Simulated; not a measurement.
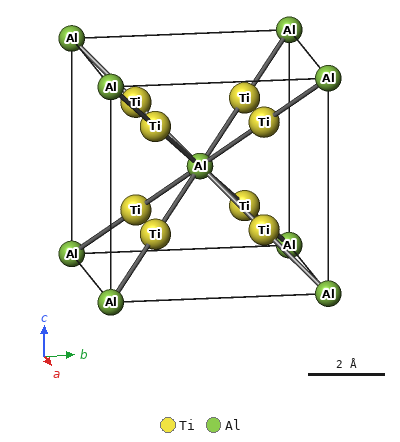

The structure as given in the input (ball-and-stick view of the cell 2 times as large as that of the calculation, set on its symmetry axes, seen slightly off an axis). Near neighbours in the crystal (not all of them lie inside the picture): Ti has 2 Al at 2.55 Å; Al has 8 Ti at 2.55 Å.

## Run report: Ti4Al, single-point calculation

- system: Ti4Al (Im-3m, 5 atoms in the cell)
- method: DFT, PBE, plane waves, PAW, no spin polarisation

The structure was made by a generator, so it may or may not be a known phase.

Input file:
```yaml
crystal:
  lattice:
    - [-2.9444936525, 2.9444936525, 2.9444936525]
    - [2.9444936525, -2.9444936525, 2.9444936525]
    - [2.9444936525, 2.9444936525, -2.9444936525]
  atoms:
    - { symbol: Ti, position: [0.0, 0.0, 0.5] }
    - { symbol: Ti, position: [0.0, 0.5, 0.0] }
    - { symbol: Ti, position: [0.5, 0.0, 0.0] }
    - { symbol: Ti, position: [0.5, 0.5, 0.5] }
    - { symbol: Al, position: [0.0, 0.0, 0.0] }
basis:
  ecutwfc: 420
kpoints:
  mp_grid: { grid: [10, 10, 10] }
hamiltonian:
  xc: pbe
scf:
  occupations: { method: gaussian, width: 0.1 }
  lower_state_search: "off"
output:
  forces: true
  eigenvalues: true
  stress: true
```

Run as:
```bash
dft run input.yaml --threads 1 --pin off --max-ram 2048MiB --backend cpu --events-out ev --progress --plain --runs-dir out
```

The program's output:
```
Engine: dft, x86_64-unknown-linux-gnu
Pseudopotentials: kind: paw
Pseudopotential: Ti, paw, valence charge 12, recommended cutoff 420 eV (normal), Ti.paw
Pseudopotential: Al, paw, valence charge 3, recommended cutoff 420 eV (normal), Al.paw
Functional definition: PBE
  parameter kappa = 0.804
  parameter beta = 0.06672455060314922
  exchange = pbe_x(kappa = kappa, mu = beta*pi^2/3)
  correlation = pbe_c(beta = beta)
Crystal: 5 atoms, lattice volume = 102.116 Å³
Basis set: ecut = 420 eV, 1985 PW (Γ), exchange–correlation on 72×72×72 points (8 copies of the dense FFT grid, shifted against one another)
Bands: 31, of which v1, the nominal top of the filled ones, is band 26 counted from 1 (25 counted from 0)
Symmetry: 48 space group operations
Space group: Im-3m (ITA 229), of the structure as read, at distance tolerance 4.7e-5 Å
k-points: 47 of 1000
Non-local potential: Ti, projectors of the file, l = 0: 3, l = 1: 2, l = 2: 3, l = 3: 1
Non-local potential: Al, projectors of the file, l = 0: 2, l = 1: 2, l = 2: 1
PAW form: soft (Blöchl's): semilocal exchange-correlation on the pseudo side does not see the compensation charge
PAW one-centre angular grid: Ti, 590 points (default); XC on 64 Gauss nodes
PAW one-centre angular grid: Al, 110 points (default); XC on 64 Gauss nodes
Initial density: superposition of atomic densities (neutral atoms: chi_scale 0, normalization atom), corrected by the library's trained network
Initial wavefunctions: pseudopotential atomic-orbital guess
Functional: x = pbe(κ = 0.804, μ = 0.2195149727645171), c = pbe(β = 0.06672455060314922)
SCF iter   1: F=—  HF=-10532.356719 eV  |F-HF|=—  |Δ(HF+E_count)|=         —  Δρ=3.00e-3  dr2=1.50e-2  ethr=1.77e-3  ⟨swp⟩=5.0  Hψ=6076  notcnv=0
preconditioner: auto → Kerker (q_TF=auto, 2.430 Å⁻¹)  [metal: Δε(μ)=0.012 eV  Ē_g=2.502 eV  σ=0.100 eV  W_gap=0.07  n_scr=18 (ndim 8)  ℏωp=16.0 eV  f_vac=0.000  D(μ)=10.66/eV (n_scr^D=140)]
SCF iter   2: F=—  HF=-10532.356434 eV  |F-HF|=—  |Δ(HF+E_count)|=   2.84e-4  Δρ=1.50e-3  dr2=4.35e-3  ethr=2.94e-5  ⟨swp⟩=2.0  Hψ=2039  notcnv=0
SCF iter   3: F=—  HF=-10532.356113 eV  |F-HF|=—  |Δ(HF+E_count)|=   3.21e-4  Δρ=5.54e-4  dr2=6.85e-4  ethr=8.53e-6  ⟨swp⟩=2.0  Hψ=1770  notcnv=0
SCF iter   4: F=—  HF=-10532.355972 eV  |F-HF|=—  |Δ(HF+E_count)|=   1.41e-4  Δρ=1.37e-4  dr2=3.50e-5  ethr=1.34e-6  ⟨swp⟩=2.0  Hψ=1906  notcnv=0
SCF iter   5: F=—  HF=-10532.356006 eV  |F-HF|=—  |Δ(HF+E_count)|=   3.38e-5  Δρ=5.27e-5  dr2=3.58e-6  ethr=6.86e-8  ⟨swp⟩=2.0  Hψ=1886  notcnv=0
SCF iter   6: F=-10532.356006 eV  HF=-10532.356006 eV  |F-HF|=2.61e-8  |Δ(HF+E_count)|=   5.51e-8  Δρ=8.51e-6  dr2=7.57e-8  ethr=1.96e-10  ⟨swp⟩=5.5  Hψ=6097  notcnv=0
SCF 1 converged in 6 iterations: F = -10532.356006 eV  dr2 = 7.57e-8
  greatest PAW one-centre occupation: 0.999 electrons in one spin orbital (limit 2), on the Ti atom at site 2 (counted from 0), in its partial waves of l = 0
SCF converged after 6 iterations
Free energy (F): -10532.356006 eV
Harris-Foulkes:  -10532.356006 eV  (|F-HF|=2.61e-8)
Internal energy: -10532.302533 eV  (E = F + TS)
E sigma→0 (E₀):  -10532.329269 eV
Entropy (-TS):   -0.053473 eV (-10.695 meV/atom)
Fermi energy:    9.603097 eV
--- Per-component energies (eV) ---
  E_band       = -788.814070
  E_kinetic    = 1109.489420
  E_local      = -4110.663427  (includes V_loc(G=0)·N_el)
  E_nonlocal   = 50.576006
  E_hartree    = 1682.230203
  E_xc         = -425.737162
  E_vxc        = -511.338794  (∫ρ·V_xc dr)
  E_paw        = -4660.850973  (= ΣΔE_a)
  E_vpaw       = -691.341209  (= ΣTr[D̂ρ^β])
  E_aug_tail   = 0.000508  (compensation charges beyond the density's cutoff)
  E_ewald      = -4177.347109
  E_smearing   = -0.053473  (= −TS)
  E_closure    = 0.000000  (closes the sum)
  Σ components = -10532.356006   (vs F -10532.356006, Δ=0.00e0)
--- Forces (eV/Å), atoms counted from 1 ---
  atom   1  Ti     0.00000000    -0.00000000    -0.00000000
  atom   2  Ti     0.00000000    -0.00000000     0.00000000
  atom   3  Ti     0.00000000    -0.00000000    -0.00000000
  atom   4  Ti     0.00000000    -0.00000000     0.00000000
  atom   5  Al    -0.00000000     0.00000000     0.00000000
  max |Σ_I F_I| component: 6.86e-29 eV/Å
--- Stress (GPa, compression-positive) ---
       -0.000182       0.000000      -0.000000
       -0.000000      -0.000182      -0.000000
       -0.000000      -0.000000      -0.000182
  P = ⅓ Tr σ = -0.0002 GPa (-0.002 kbar)
--- Band table (eV; the first three rows and the last of 47) ---
  k-point 0: bands = ["-47.1488", "-47.0777", "-47.0777", "-47.0777", "-23.5352", "-23.5352", "-23.5352", "-23.5325", "-23.5325", "-23.5325", "-23.2493", "-23.2493", "-23.2493", "-23.2054", "-23.2054", "-23.1702", "2.4421", "6.7906", "7.8026", "7.8026", "8.7425", "8.7425", "9.0751", "9.0751", "9.0751", "10.0545", "10.0545", "10.0545", "11.0373", "11.0373", "11.0373"]
  k-point 1: bands = ["-47.1470", "-47.0794", "-47.0777", "-47.0777", "-23.5343", "-23.5342", "-23.5276", "-23.5270", "-23.5267", "-23.5238", "-23.2573", "-23.2564", "-23.2479", "-23.2134", "-23.2092", "-23.1762", "2.5268", "6.8272", "7.8155", "7.8318", "8.7733", "8.7838", "8.8571", "8.9086", "9.1290", "10.0019", "10.0047", "10.0142", "10.9929", "11.1431", "11.1941"]
  k-point 2: bands = ["-47.1419", "-47.0844", "-47.0778", "-47.0777", "-23.5345", "-23.5342", "-23.5102", "-23.5070", "-23.5032", "-23.4986", "-23.2801", "-23.2768", "-23.2438", "-23.2364", "-23.2245", "-23.1893", "2.7713", "6.8749", "7.8328", "7.8493", "8.5251", "8.5292", "8.8578", "8.9075", "9.2835", "9.8880", "9.8984", "10.0415", "10.8271", "11.1916", "11.2245"]
  k-point 46: bands = ["-47.1126", "-47.1126", "-47.1126", "-47.0436", "-23.5828", "-23.5760", "-23.5760", "-23.4946", "-23.4946", "-23.4946", "-23.2313", "-23.2313", "-23.2313", "-23.2108", "-23.2108", "-23.2108", "5.0855", "6.3147", "6.3147", "6.3147", "8.7921", "8.7921", "8.7921", "9.0139", "9.0139", "9.2670", "9.2670", "9.2670", "10.8500", "10.8500", "10.8500"]
```

Results in brief:

```tsv
quantity	value
outcome	converged
space group (tolerance 0.01 Å)	Im-3m (229)
electrons treated	51
free energy	−10532.3560 eV
Fermi energy	9.603 eV
gap on the k-point mesh	none (metallic)
pressure	0.00 GPa
largest force (length of the vector)	under 0.001 eV/Å
hardware	1 thread of Intel Xeon (Granite Rapids), 128 GiB of memory available, shared host
wall time	6.7 s
peak memory	0.46 GiB
```

Settings chosen away from the usual ones: scf.lower_state_search set to off.
